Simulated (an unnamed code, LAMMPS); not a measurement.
**Glassy 32SiO2-46B2O3-11MgO-11CaO (mol %) (137 atoms): a short ab initio trajectory**

Wanted: a short trajectory of glassy 32SiO2-46B2O3-11MgO-11CaO (mol %) (137 atoms) with its pair distributions.

Program: the unnamed code. Level of theory: Kohn-Sham DFT, PBE, PAW (set soft_2), plane waves. Results are calculated unless marked as measured.

## (1) The starting structure

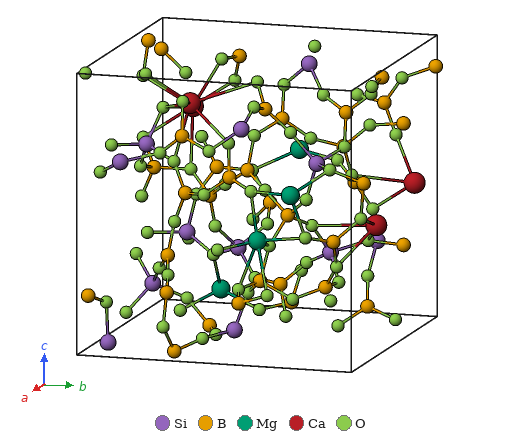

The cell as given, slightly off an axis (silicon purple, boron orange, magnesium teal, calcium red, oxygen green). Bonds to atoms that aren't drawn are left out. Some periodic images of atoms are drawn too.

The cell holds 137 atoms: 12 Si, 34 B, 4 Mg, 4 Ca and 83 O. Cell: a = 11.558 Å, b = 11.558 Å, c = 11.558 Å, α = 90.0°, β = 90.0°, γ = 90.0°. 137 atoms (12 Si, 34 B, 4 Mg, 4 Ca, 83 O) placed at random at 2.18 g/cm³, melted at 3000 K for 20 ps at fixed volume with the Buckingham and Coulomb pair potential of Guillot and Sator (Geochim. Cosmochim. Acta 71, 1249 (2007)) with the boron terms of Wang et al. (J. Non-Cryst. Solids 498, 294 (2018)). Quenched from 3000 K to 300 K at 10 K/ps and fixed volume, held 10 ps at zero pressure.

What the set-up can't give: The quench rate of 10 K/ps far exceeds what a furnace or splat quench reaches, so expect more defects and frozen-in strain than in a real sample. The network of bonds at the start is that of the classical potential that made the cell, and needn't be the one that DFT or experiment would give. Only the Γ point is sampled, in a cell whose shortest periodic width is 12 Å.

## (2) The classical run that made the cell

A classical potential makes the cell.

This step: classical MD, Buckingham and Coulomb pair potential of Guillot and Sator (Geochim. Cosmochim. Acta 71, 1249 (2007)) with the boron terms of Wang et al. (J. Non-Cryst. Solids 498, 294 (2018)) (LAMMPS 22 Jul 2025 - Update 4).

Contents of in.lmp:

```
# melt-quench of Si12B34Mg4Ca4O83
units metal
atom_style charge
boundary p p p
region box block 0 12.0359 0 12.0359 0 12.0359
create_box 5 box
mass 1 28.0850   # Si
mass 2 10.8100   # B
mass 3 24.3050   # Mg
mass 4 40.0780   # Ca
mass 5 15.9990   # O
create_atoms 1 random 12 37743 NULL overlap 1.5 maxtry 2000
create_atoms 2 random 34 37750 NULL overlap 1.5 maxtry 2000
create_atoms 3 random 4 37757 NULL overlap 1.5 maxtry 2000
create_atoms 4 random 4 37764 NULL overlap 1.5 maxtry 2000
create_atoms 5 random 83 37771 NULL overlap 1.5 maxtry 2000
pair_style buck/coul/long 9.0
pair_coeff * * 0.0 1.0 0.0
pair_coeff 1 5 50306.10 0.161 46.2978   # Si-O
pair_coeff 2 5 206941.81 0.124 35.0018   # B-O
pair_coeff 3 5 32652.64 0.178 27.281   # Mg-O
pair_coeff 4 5 155667.70 0.178 42.2597   # Ca-O
pair_coeff 5 5 9022.79 0.265 85.0921   # O-O
pair_coeff 2 2 484.40 0.35 0.0   # B-B
pair_coeff 1 2 337.70 0.29 0.0   # Si-B
set type 1 charge 1.89
set type 2 charge 1.4175
set type 3 charge 0.945
set type 4 charge 0.945
set type 5 charge -0.945
kspace_style pppm 1.0e-4
neigh_modify delay 0 every 1 check yes
thermo_style custom step time temp pe press density
thermo_modify norm yes
# [... 17 lines left out ...]
fix md all nvt temp 3000 300 0.1
run 270000 post no
unfix md
thermo 3333
fix md all npt temp 300 300 0.1 iso 0 0 1
run 10000 post no
unfix md
write_dump all custom glass.dump id type xs ys zs modify sort id
```

The run is started by

```
$ lmp -in in.lmp -log none -nocite
```

Numbers of over 12 decimals in the logs are rounded to 6 here.

The program printed:

```text
LAMMPS (22 Jul 2025 - Update 4)
Created orthogonal box = (0 0 0) to (12.0359 12.0359 12.0359)
Created 12 atoms
Created 34 atoms
Created 4 atoms
Created 4 atoms
Created 83 atoms
PPPM initialization ...
  G vector (1/distance) = 0.3261271
  grid = 10 10 10
  estimated relative force accuracy = 6.6918602e-05
   Step          Time           Temp          PotEng         Press         Density
         0   0              0              1.4664012      1348540.1      2.1809742
       100   0.1            0             -10.884354     -34494.843      2.1809742
       122   0.122          0             -10.949942     -39896.776      2.1809742
Minimization stats:
  Stopping criterion = energy tolerance
  Energy initial, next-to-last, final =
       1.4664012126203  -10.9490613880694  -10.9499419853392
  Force two-norm initial, final = 587.96576 4.6560249
  Iterations, force evaluations = 122 200
[... 7 lines left out ...]
      3333   3.333          3266.5443     -10.742684      7977.2096      2.1809742
      6666   6.666          2811.5124     -10.705715      9291.4319      2.1809742
      9999   9.999          3192.3102     -10.701864     -1387.5135      2.1809742
     13332   13.332         2867.8634     -10.676003      10725.863      2.1809742
     16665   16.665         2943.5773     -10.702876     -30681.913      2.1809742
[... 2 lines left out ...]
   Step          Time           Temp          PotEng         Press         Density
[... 12 lines left out ...]
   Step          Time           Temp          PotEng         Press         Density
[... 1 line left out ...]
    293304   293.304        301.72625     -11.19965       456.5656       2.4609141
    296637   296.637        299.58248     -11.203832     -5103.4587      2.4602173
    299970   299.97         292.35975     -11.198266     -1419.2588      2.4691249
    301000   301            255.71935     -11.205554     -7090.3102      2.4626415
```

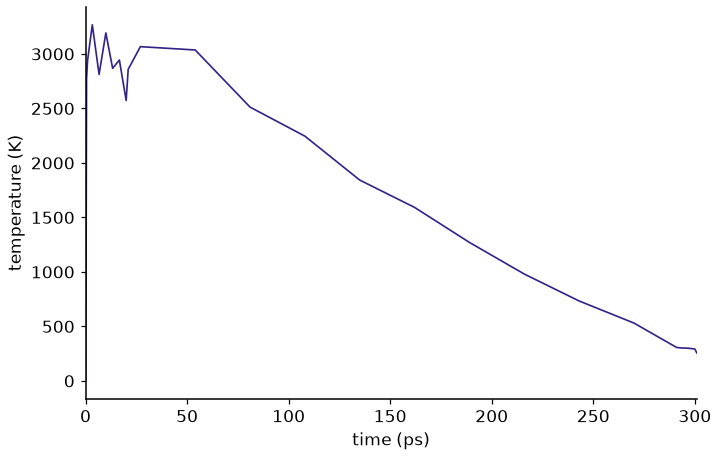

Temperature against time.

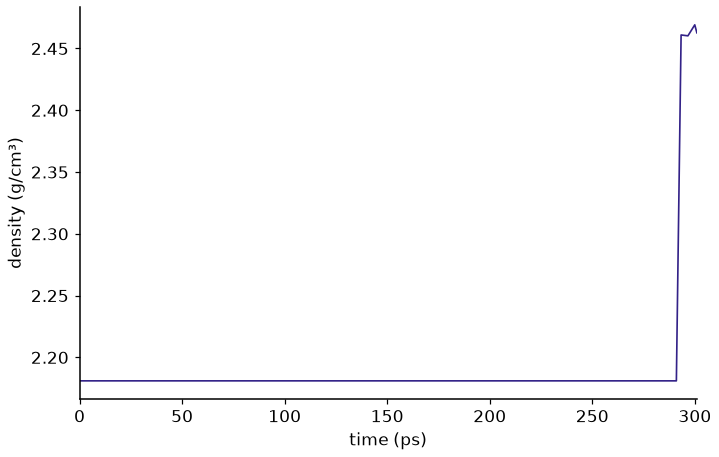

Density, plotted against time.

## (3) Single point at the start

A single point comes first, to see the forces before anything moves.

Contents of input.yaml:

```yaml
crystal:
  lattice:
    - [11.55833, 0.0, 0.0]
    - [0.0, 11.55833, 0.0]
    - [0.0, 0.0, 11.55833]
  atoms:
    - { symbol: Si, position: [0.97946, 0.15156, 0.69112] }
    - { symbol: Si, position: [0.0456, 0.79588, 0.26593] }
    - { symbol: Si, position: [0.59441, 0.12663, 0.6769] }
    - { symbol: Si, position: [0.97956, 0.59272, 0.8343] }
    - { symbol: Si, position: [0.43647, 0.74801, 0.29962] }
    - { symbol: Si, position: [0.68548, 0.77538, 0.66572] }
    - { symbol: Si, position: [0.14675, 0.1346, 0.27587] }
    - { symbol: Si, position: [0.64072, 0.46147, 0.04609] }
    - { symbol: Si, position: [0.50191, 0.12046, 0.16361] }
    - { symbol: Si, position: [0.27043, 0.35983, 0.2595] }
    - { symbol: Si, position: [0.38214, 0.65321, 0.95216] }
    - { symbol: Si, position: [0.82934, 0.06019, 0.01461] }
    - { symbol: B, position: [0.73286, 0.60231, 0.85776] }
    - { symbol: B, position: [0.85783, 0.31062, 0.00452] }
    - { symbol: B, position: [0.33902, 0.98364, 0.32058] }
    - { symbol: B, position: [0.38255, 0.08797, 0.55023] }
    - { symbol: B, position: [0.78537, 0.86726, 0.41226] }
    - { symbol: B, position: [0.69461, 0.23509, 0.30817] }
    - { symbol: B, position: [0.02277, 0.00198, 0.89363] }
    - { symbol: B, position: [0.69815, 0.30057, 0.53412] }
    - { symbol: B, position: [0.30669, 0.75514, 0.65041] }
    - { symbol: B, position: [0.21665, 0.34745, 0.92813] }
    - { symbol: B, position: [0.93904, 0.0221, 0.20012] }
    - { symbol: B, position: [0.60052, 0.98691, 0.96845] }
    - { symbol: B, position: [0.43428, 0.30653, 0.01198] }
    - { symbol: B, position: [0.25721, 0.02828, 0.97167] }
    - { symbol: B, position: [0.79095, 0.49015, 0.61933] }
    - { symbol: B, position: [0.06327, 0.41094, 0.38135] }
    - { symbol: B, position: [0.65824, 0.79879, 0.22256] }
    - { symbol: B, position: [0.79184, 0.97947, 0.62873] }
    - { symbol: B, position: [0.15245, 0.74673, 0.49252] }
    - { symbol: B, position: [0.70939, 0.57647, 0.24102] }
    [... 99 atom lines left out ...]
    - { symbol: O, position: [0.52854, 0.9246, 0.89124] }
    - { symbol: O, position: [0.93626, 0.29407, 0.10488] }
    - { symbol: O, position: [0.92285, 0.27845, 0.71963] }
    - { symbol: O, position: [0.4698, 0.37448, 0.52429] }
    - { symbol: O, position: [0.51318, 0.70413, 0.40697] }
    - { symbol: O, position: [0.00486, 0.71062, 0.7713] }
kpoints:
  mp_grid: { grid: [1, 1, 1] }
hamiltonian:
  xc: pbe
scf:
  occupations: { method: gaussian, width: 0.05 }
output:
  forces: true
```

The run is started by

```
$ dft run input.yaml --threads 4 --pin off --max-ram 8192MiB --backend cpu --events-out ev --progress --plain --runs-dir out
```

The program printed:

```text
Engine: dft, aarch64-unknown-linux-gnu
Pseudopotentials: kind: paw
Pseudopotential: Si, paw, valence charge 4, recommended cutoff 420 eV (normal), Si.paw
Pseudopotential: B, paw, valence charge 3, recommended cutoff 420 eV (normal), B.paw
Pseudopotential: Mg, paw, valence charge 10, recommended cutoff 420 eV (normal), Mg.paw
Pseudopotential: Ca, paw, valence charge 10, recommended cutoff 420 eV (normal), Ca.paw
Pseudopotential: O, paw, valence charge 6, recommended cutoff 420 eV (normal), O.paw
[... 5 lines on functional and potentials left out ...]
Crystal: 137 atoms, lattice volume = 1544.135 Å³
Basis set: ecut = 420 eV, 30215 PW (Γ), exchange–correlation on 160×160×160 points (8 copies of the dense FFT grid, shifted against one another)
Bands: 501, of which v1, the nominal top of the filled ones, is band 364 counted from 1 (363 counted from 0)
Symmetry: 1 space group operations
Space group: P1 (ITA 1), of the structure as read, at distance tolerance 1.2e-4 Å
k-points: 1
[... 11 lines on functional and potentials left out ...]
Initial density: superposition of atomic densities (neutral atoms: chi_scale 0, normalization atom), corrected by the library's trained network
Initial wavefunctions: pseudopotential atomic-orbital guess
Functional: x = pbe(κ = 0.804, μ = 0.219515), c = pbe(β = 0.066725)
SCF iter   1: F=—  HF=-75111.616120 eV  |F-HF|=—  |Δ(HF+E_count)|=         —  Δρ=3.87e-3  dr2=3.17e-1  ethr=1.77e-3  ⟨swp⟩=7.0  Hψ=2472  notcnv=0  defer=84
preconditioner: auto → Resta (q_TF=auto, 2.407 Å⁻¹)  ε∞=3.3  [insulator: Δε(μ)=3.565 eV  Ē_g=16.347 eV  σ=0.050 eV  W_gap=1.00  n_scr=364 (ndim 8)  ℏωp=24.8 eV  f_vac=0.138  D(μ)=0.00/eV (n_scr^D=0)  ε∞_Penn≈3.3]
SCF iter   2: F=—  HF=-75111.577837 eV  |F-HF|=—  |Δ(HF+E_count)|=   3.83e-2  Δρ=1.97e-3  dr2=6.63e-2  ethr=4.35e-5  ⟨swp⟩=2.0  Hψ=832  notcnv=0  defer=108
SCF iter   3: F=—  HF=-75111.571792 eV  |F-HF|=—  |Δ(HF+E_count)|=   6.05e-3  Δρ=8.03e-4  dr2=1.69e-2  ethr=9.11e-6  ⟨swp⟩=2.0  Hψ=622  notcnv=0  defer=29
automatic band count: iteration 3 solves 422 bands in place of 501: the levels show a gap, and the empty bands left out lie too high to hold charge; the band table lists the bands solved (type scf.n_extra_bands for more)
SCF iter   4: F=—  HF=-75111.568966 eV  |F-HF|=—  |Δ(HF+E_count)|=   2.83e-3  Δρ=2.91e-4  dr2=1.62e-3  ethr=2.32e-6  ⟨swp⟩=2.0  Hψ=622  notcnv=0  defer=29
SCF iter   5: F=—  HF=-75111.568873 eV  |F-HF|=—  |Δ(HF+E_count)|=   9.34e-5  Δρ=1.72e-4  dr2=4.25e-4  ethr=2.23e-7  ⟨swp⟩=3.0  Hψ=711  notcnv=0  defer=29
SCF iter   6: F=—  HF=-75111.568849 eV  |F-HF|=—  |Δ(HF+E_count)|=   2.41e-5  Δρ=5.66e-5  dr2=4.85e-5  ethr=5.83e-8  ⟨swp⟩=3.0  Hψ=637  notcnv=0  defer=29
SCF iter   7: F=—  HF=-75111.568762 eV  |F-HF|=—  |Δ(HF+E_count)|=   8.72e-5  Δρ=2.14e-5  dr2=7.83e-6  ethr=6.66e-9  ⟨swp⟩=3.0  Hψ=784  notcnv=0  defer=52
SCF iter   8: F=—  HF=-75111.568766 eV  |F-HF|=—  |Δ(HF+E_count)|=   4.19e-6  Δρ=1.24e-5  dr2=2.18e-6  ethr=1.08e-9  ⟨swp⟩=2.0  Hψ=635  notcnv=0  defer=52
SCF iter   9: F=—  HF=-75111.568766 eV  |F-HF|=—  |Δ(HF+E_count)|=   5.15e-8  Δρ=3.39e-6  dr2=1.87e-7  ethr=2.99e-10  ⟨swp⟩=2.0  Hψ=758  notcnv=0  defer=51
SCF iter  10: F=-75111.568766 eV  HF=-75111.568766 eV  |F-HF|=5.30e-8  |Δ(HF+E_count)|=   1.39e-7  Δρ=2.70e-6  dr2=9.35e-8  ethr=1.37e-11  ⟨swp⟩=4.0  Hψ=1497  notcnv=0
SCF 1 converged in 10 iterations: F = -75111.568766 eV  dr2 = 9.35e-8
  greatest PAW one-centre occupation: 1.000 electrons in one spin orbital (limit 2), on the Mg atom at site 46 (counted from 0), in its partial waves of l = 0
SCF converged after 10 iterations
Free energy (F): -75111.568766 eV
Harris-Foulkes:  -75111.568766 eV  (|F-HF|=5.30e-8)
Internal energy: -75111.568766 eV  (E = F + TS)
E sigma→0 (E₀):  -75111.568766 eV
Fermi energy:    6.273111 eV
--- Per-component energies (eV) ---
  E_band       = -4856.995197
  E_kinetic    = 18275.559464
  E_local      = -55404.373849  (includes V_loc(G=0)·N_el)
  E_nonlocal   = 5298.501494
  E_hartree    = 20493.359120
  E_xc         = -8519.580416
  E_vxc        = -10475.558189  (∫ρ·V_xc dr)
  E_paw        = -26620.592581  (= ΣΔE_a)
  E_vpaw       = -3538.071520  (= ΣTr[D̂ρ^β])
  E_aug_tail   = 0.212027  (compensation charges beyond the density's cutoff)
  E_ewald      = -28634.654025
  E_smearing   = -0.000000  (= −TS)
  E_closure    = -0.000000  (closes the sum)
  Σ components = -75111.568766   (vs F -75111.568766, Δ=0.00e0)
--- Forces (eV/Å), atoms counted from 1 ---
  atom   1  Si    -2.02148957    -2.32009593     0.68934138
  atom   2  Si    -1.03459061     0.36448240    -2.11287748
  atom   3  Si     0.10150242    -0.36345031     1.13389166
  atom   4  Si    -0.47176245    -0.60615356     4.82017923
  atom   5  Si     2.26176672     0.27979479    -0.16307909
  atom   6  Si    -0.78105014    -1.32177087     0.72769355
  atom   7  Si     2.38545710    -1.69976174     2.07308143
  atom   8  Si     0.81582362     0.33583959     0.84295844
  atom   9  Si     0.52428137    -0.14835667     2.48264372
  atom  10  Si     0.51353137     2.12093138     3.77484457
  atom  11  Si     0.76166688     0.22892659    -1.36421960
  atom  12  Si    -0.32633252     0.89990935     1.48578953
  atom  13  B      0.95696357    -0.55201541    -2.17096411
  atom  14  B     -0.92461114    -0.17040492     0.60896885
[...]
atom 136  O     -1.23308952     0.92589376     0.53315930
  atom 137  O      0.57062661     0.79237169    -1.23169715
  max |Σ_I F_I| component: 1.09e-4 eV/Å
```

Wall time 18 s (4 threads of Arm Neoverse V2, shared host); peak memory 2.3 GiB.

Read from the output:

```
free energy            : -75111.5688 eV
free energy per atom   : -548.2596 eV/atom
SCF cycles             : 10
r.m.s. force component : 1.165 eV/Å
longest force          : 5.029 eV/Å
Fermi energy           : 6.273 eV
```

The r.m.s. force component of 1.2 eV/Å sets the starting point.

Neighbours are counted within 1.83 Å (O-B), 2.12 Å (O-Si), 3.08 Å (O-Ca), 2.48 Å (O-Mg).

Length of the force by element and coordination:

```csv
element,coordination,atoms,mean length of the force (eV/Å),spread,least,most
B,all,34,2.35,1.07,0.788,5.03
B,3,27,2.40,1.13,0.788,5.03
B,4,7,2.16,0.743,1.12,3.12
Ca,all,4,0.847,0.529,0.250,1.63
Ca,6,1,0.250,0,0.250,0.250
Ca,8,3,1.05,0.463,0.499,1.63
Mg,all,4,0.769,0.175,0.577,1.03
Mg,4,1,0.830,0,0.830,0.830
Mg,5,1,0.577,0,0.577,0.577
Mg,6,2,0.835,0.192,0.643,1.03
O,all,83,1.47,0.792,0.213,4.04
O,2,44,1.48,0.848,0.213,4.04
O,3,36,1.40,0.701,0.374,3.00
O,4,3,2.02,0.743,1.20,3.00
Si,all,12,2.55,1.16,1.20,4.88
```

[end of part 1 of 3]

[Logs are printed without paths, hosts, clocks, repeated set-up lines and the standing remarks that a program may print on its own settings, such as how far it seeks lower states.]

[Hosts, paths, dates, database ids (printed as entryN), source tags and the programs' standing remarks are cut or masked in the printed files.]
